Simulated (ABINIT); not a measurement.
# RbH (Fm-3m): G0W0 in ABINIT against the bands in the screening, part 2 of 2

Aim: move the bands in the screening of a G0W0 run on RbH (Fm-3m) over a wide range.

ABINIT 10.8.3; LDA and many-body steps on it, plane waves. Known limits of the many-body steps: not at the basis limit; no spin-orbit coupling.

So far. Step 2 (Screening, 4×4×4 mesh, 13 bands, screening to 106.1 eV): Local fields lower ε∞ by 12 %. Step 3 (13 bands): The gap on the mesh goes from 2.54 eV to 4.93 eV, a correction of +2.40 eV.

The database entry behind the starting cell differs from later determinations by our own check (0.1 to 0.3 % short, probably kX units), so it need not match the best structure at ambient conditions.

### 5. 36 bands

This step: G0W0 on LDA, plane waves, norm-conserving pseudopotentials.

Contents of run.abi:

```
acell 3*1.0 Angstrom
rprim 
  0.000000000000 3.018500000000 3.018500000000
  3.018500000000 0.000000000000 3.018500000000
  3.018500000000 3.018500000000 0.000000000000
ntypat 2
znucl 37 1
natom 2
typat 1 2
xred 
  0.000000000000 0.000000000000 0.000000000000
  0.500000000000 0.500000000000 0.500000000000
pp_dirpath "pseudos"
pseudos "Rb.upf, H.upf"
ecut 31
ngkpt 4 4 4
nshiftk 1
shiftk 0 0 0
kptopt 1
chksymbreak 0
istwfk *1
occopt 1
irdwfk 1
optdriver 4
nband 36
gwcalctyp 0
ecutsigx 31
symsigma 1
nkptgw 2
kptgw 
  0.5000000000 0.0000000000 0.0000000000
  0.0000000000 0.0000000000 0.0000000000
bdgw 
  3 8
  2 9
ecuteps 3.9
irdscr 1
ppmodel 1
indata_prefix "in"
outdata_prefix "out"
tmpdata_prefix "tmp"
```

Launch:

```sh
$ OMP_NUM_THREADS=1 mpirun -n 4 abinit run.abi > log
```

Log:

```text
.Version 10.8.3 of ABINIT. v10.8.2 released Aug 2026.

 Symmetries : space group Fm -3 m (#225); Bravais cF (face-center cubic)
[... echo of the input left out ...]
== DATASET  1 ==================================================================
-   mpi_nproc: 4, omp_nthreads: 1 (-1 if OMP is not activated)

--- !DatasetInfo
iteration_state: {dtset: 1, }
dimensions: {natom: 2, nkpt: 8, mband: 36, nsppol: 1, nspinor: 1, nspden: 1, mpw: 3119, }
cutoff_energies: {ecut:  31.0, pawecutdg:  -1.0, }
electrons: {nelect:   1.00000000E+01, charge:   0.00000000E+00, occopt:   1.00000000E+00, tsmear:   1.00000000E-02, }

 SIGMA: Calculation of the GW corrections

 Based on a program developped by R.W. Godby, V. Olevano, G. Onida, and L. Reining.
 Incorporated in ABINIT by V. Olevano, G.-M. Rignanese, and M. Torrent.
.Using double precision arithmetic ; gwpc =  8

[... cell and pseudopotentials left out ...]
--------------------------------------------------------------------------------

 ==== K-mesh for the wavefunctions ====
 Number of points in the irreducible wedge :     8
[... list of points left out ...]
 Together with 48 symmetry operations and time-reversal symmetry
 yields    64 points in the full Brillouin Zone.

 ==== Q-mesh for screening function ====
 Number of points in the irreducible wedge :     8
[... list of points left out ...]
 Together with 48 symmetry operations and time-reversal symmetry
 yields    64 points in the full Brillouin Zone.

 vcoul_init : cutoff-mode = AUXILIARY_FUNCTION
 q-points for optical limit:   1
     1)      0.000010    0.000020    0.000030
 setmesh: FFT mesh size selected  =    45x   45x   45
          total number of points  =        91125

 Number of electrons calculated from density =   10.0000; Expected =   10.0000
[...]
number of omega for Sigma on real axis              0
 max omega for Sigma on real axis  [eV]           0.00
 zcut for avoiding poles [eV]                     0.10

 EPSILON^-1 parameters (SCR file):
 dimension of the eps^-1 matrix on file            137
 dimension of the eps^-1 matrix used               137
 number of plane-waves for wavefunctions          3119
 number of bands                                    36
 number of q-points in IBZ                           8
 number of frequencies                               2
 number of real frequencies                          1
 number of imag frequencies                          1

 matrix elements of self-energy operator (all in [eV])

 Perturbative Calculation

--- !SelfEnergy_ee
iteration_state: {dtset: 1, }
kpoint     : [   0.500,    0.000,    0.000, ]
spin       : 1
KS_gap     :    2.536
QP_gap     :    4.944
Delta_QP_KS:    2.409
data: !SigmaeeData |
     Band     E0 <VxcDFT>   SigX SigC(E0)      Z dSigC/dE  Sig(E)    E-E0       E
        3 -10.629 -15.147 -20.890   3.176   0.779  -0.283 -17.147  -2.000 -12.629
        4 -10.629 -15.147 -20.890   3.176   0.779  -0.283 -17.147  -2.000 -12.629
        5  -0.550 -10.050 -13.445   1.735   0.783  -0.278 -11.349  -1.298  -1.848
[...]
--- !SelfEnergy_ee
iteration_state: {dtset: 1, }
kpoint     : [   0.000,    0.000,    0.000, ]
spin       : 1
KS_gap     :    8.543
QP_gap     :   11.053
Delta_QP_KS:    2.510
data: !SigmaeeData |
     Band     E0 <VxcDFT>   SigX SigC(E0)      Z dSigC/dE  Sig(E)    E-E0       E
[...]
8   6.044  -8.470  -3.307  -3.064   0.823  -0.215  -6.742   1.728   7.771
        9   6.044  -8.470  -3.307  -3.064   0.823  -0.215  -6.742   1.728   7.771

== END DATASET(S) ==============================================================
================================================================================

 -outvars: echo values of variables after computation  --------
           etotal      0.0000000000E+00
            nband          36
             nkpt           8
          spgroup         225
 [... the other variables as echoed above ...]

 Calculation completed.
```

Elapsed: 3.4 s, on 4 MPI ranks of Arm Neoverse V2, shared host; peak memory 0.5 GiB.

This step gave:

- G0W0 gap on the points computed: 4.944 eV
- starting gap on the mesh: 2.536 eV
- k of the valence top: 0.5, 0, 0
- k of the conduction bottom: 0.5, 0, 0
- Z at the valence top: 0.783
- Z at the conduction bottom: 0.838
- least direct G0W0 gap on the computed points: 4.944 eV

Against the run before, the gap moves by +0.011 eV.

### 6. Screening, 4×4×4 mesh, 78 bands, screening to 106.1 eV

This step: RPA screening on LDA, plane waves, norm-conserving pseudopotentials.

run.abi: that of step 5 with these lines changed.

```diff
@@ -23,17 +23,8 @@
 irdwfk 1
-optdriver 4
-nband 36
-gwcalctyp 0
-ecutsigx 31
-symsigma 1
-nkptgw 2
-kptgw 
-  0.5000000000 0.0000000000 0.0000000000
-  0.0000000000 0.0000000000 0.0000000000
-bdgw 
-  3 8
-  2 9
+optdriver 3
+nband 78
 ecuteps 3.9
-irdscr 1
-ppmodel 1
+inclvkb 2
+awtr 1
+symchi 1
 indata_prefix "in"
```

Log:

```text
.Version 10.8.3 of ABINIT. v10.8.2 released Aug 2026.

 Symmetries : space group Fm -3 m (#225); Bravais cF (face-center cubic)
[... echo of the input left out ...]
== DATASET  1 ==================================================================
-   mpi_nproc: 4, omp_nthreads: 1 (-1 if OMP is not activated)

--- !DatasetInfo
iteration_state: {dtset: 1, }
dimensions: {natom: 2, nkpt: 8, mband: 78, nsppol: 1, nspinor: 1, nspden: 1, mpw: 3119, }
cutoff_energies: {ecut:  31.0, pawecutdg:  -1.0, }
[...]
--------------------------------------------------------------------------------
[... chi0 elements left out ...]
 For q-point:  0.000010 0.000020 0.000030
  dielectric constant =   2.9029
  dielectric constant without local fields =   3.3190

  Average fulfillment of the sum rule on Im[epsilon] for q-point    1 :     83.55  [%]
[... wings left out ...]
  q-point number  2        q = ( 0.250000, 0.000000, 0.000000) [r.l.u.]
--------------------------------------------------------------------------------
[... chi0 elements left out ...]
  Average fulfillment of the sum rule on Im[epsilon] for q-point    2 :     92.79  [%]

 [... 6 further q-points ...]
```

Wall time 6.7 s (4 MPI ranks); peak memory 0.59 GiB; 27 s of CPU time.

Numbers from this step:

```yaml
eps_infinity_with_local_fields_on_this_mesh_along_the_program_s_q_direction: 2.903
the_same_without_local_fields: 3.319
plasma_frequency: 15.83 eV
plane_waves_in_the_screening_matrix: 137
```

### 7. 78 bands

This step: G0W0 on LDA, plane waves, norm-conserving pseudopotentials.

run.abi: that of step 6 with these lines changed.

```diff
@@ -23,8 +23,17 @@
 irdwfk 1
-optdriver 3
-nband 78
+optdriver 4
+nband 36
+gwcalctyp 0
+ecutsigx 31
+symsigma 1
+nkptgw 2
+kptgw 
+  0.5000000000 0.0000000000 0.0000000000
+  0.0000000000 0.0000000000 0.0000000000
+bdgw 
+  3 8
+  2 9
 ecuteps 3.9
-inclvkb 2
-awtr 1
-symchi 1
+irdscr 1
+ppmodel 1
 indata_prefix "in"
```

Log:

```text
.Version 10.8.3 of ABINIT. v10.8.2 released Aug 2026.

 Symmetries : space group Fm -3 m (#225); Bravais cF (face-center cubic)
[... echo of the input left out ...]
== DATASET  1 ==================================================================
-   mpi_nproc: 4, omp_nthreads: 1 (-1 if OMP is not activated)

--- !DatasetInfo
iteration_state: {dtset: 1, }
dimensions: {natom: 2, nkpt: 8, mband: 36, nsppol: 1, nspinor: 1, nspden: 1, mpw: 3119, }
cutoff_energies: {ecut:  31.0, pawecutdg:  -1.0, }
[...]
Band     E0 <VxcDFT>   SigX SigC(E0)      Z dSigC/dE  Sig(E)    E-E0       E
[...]
8   6.044  -8.470  -3.307  -3.119   0.823  -0.215  -6.787   1.683   7.727
        9   6.044  -8.470  -3.307  -3.119   0.823  -0.215  -6.787   1.683   7.727

== END DATASET(S) ==============================================================
================================================================================

 -outvars: echo values of variables after computation  --------
           etotal      0.0000000000E+00
            nband          36
             nkpt           8
          spgroup         225
 [... the other variables as echoed above ...]

 Calculation completed.
```

Elapsed: 3.4 s, on 4 MPI ranks; peak memory 0.5 GiB.

This step gave:

| Property | Result |
| --- | --- |
| G0W0 gap on the points computed | 4.969 eV |
| starting gap on the mesh | 2.536 eV |
| k of the valence top | 0.5, 0, 0 |
| k of the conduction bottom | 0.5, 0, 0 |
| least direct G0W0 gap on the computed points | 4.969 eV |

Against the run before, the gap moves by +0.025 eV.

### 8. The runs together

Times are wall times on 4 MPI ranks of Arm Neoverse V2, shared host, good to a factor of about two. A run's time includes the screening step that it read.

```
     run   mesh  bands  screening cutoff (eV)  DFT gap (eV)  gap on the mesh (eV)  direct (eV)  ε∞ used   time
13 bands  4×4×4     36                  106.1         2.536                 4.933        4.933     2.87  5.8 s
36 bands  4×4×4     36                  106.1         2.536                 4.944        4.944     2.90  7.3 s
78 bands  4×4×4     36                  106.1         2.536                 4.969        4.969     2.90   10 s
```

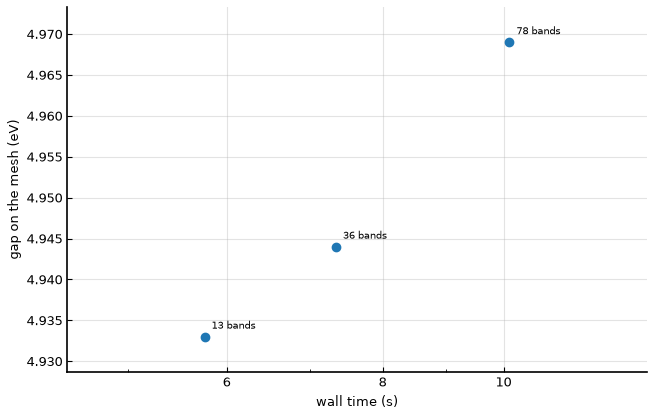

Result against wall time.

### 9. Summary of results

| Property | Result |
| --- | --- |
| 13 bands | 4.933 eV |
| 36 bands | 4.944 eV |
| 78 bands | 4.969 eV |
| known limits | not at the basis limit; no spin-orbit coupling |

What this shows: The setting moved: bands in the screening. From 13 bands to 78 bands the gap moves by +0.04 eV. The last step still moves it by +0.025 eV. Bands and screening cutoff are coupled, so a series along one setting does not show full convergence. Bands and cutoff are finite, so the gap is not at the basis limit. The miss can reach some tenths of an eV and take either sign; the mesh is an error of its own. In the G0W0 runs levels were corrected at 2 k points alone, so a gap called «on the mesh» is the least over those, and an edge elsewhere would be missed. The many-body steps are scalar-relativistic: spin-orbit coupling is not in them.

[Paths, hosts, dates, memory and timing lines, banners, echoed tables and standing remarks are left out of the program output.]

[Logs are printed without paths, hosts, clocks, repeated set-up lines and the standing remarks that a program may print on its own settings, such as how far it seeks lower states.]

[Runs of the session that timed out or met a known fault of the program may be left out.]

[Hosts, paths, dates, database ids (printed as entryN), source tags and the programs' standing remarks are cut or masked in the printed files.]

[G0W0 gaps are taken among the corrected bands and points alone; a level outside them can change the order at an edge.]

[Where the unnamed code stands beside ABINIT at settings called matched, ABINIT's density can come from a denser mesh and the files from another edition; pairs whose starting gaps differed by over 0.03 eV were left out, so agreement reads better than it is.]
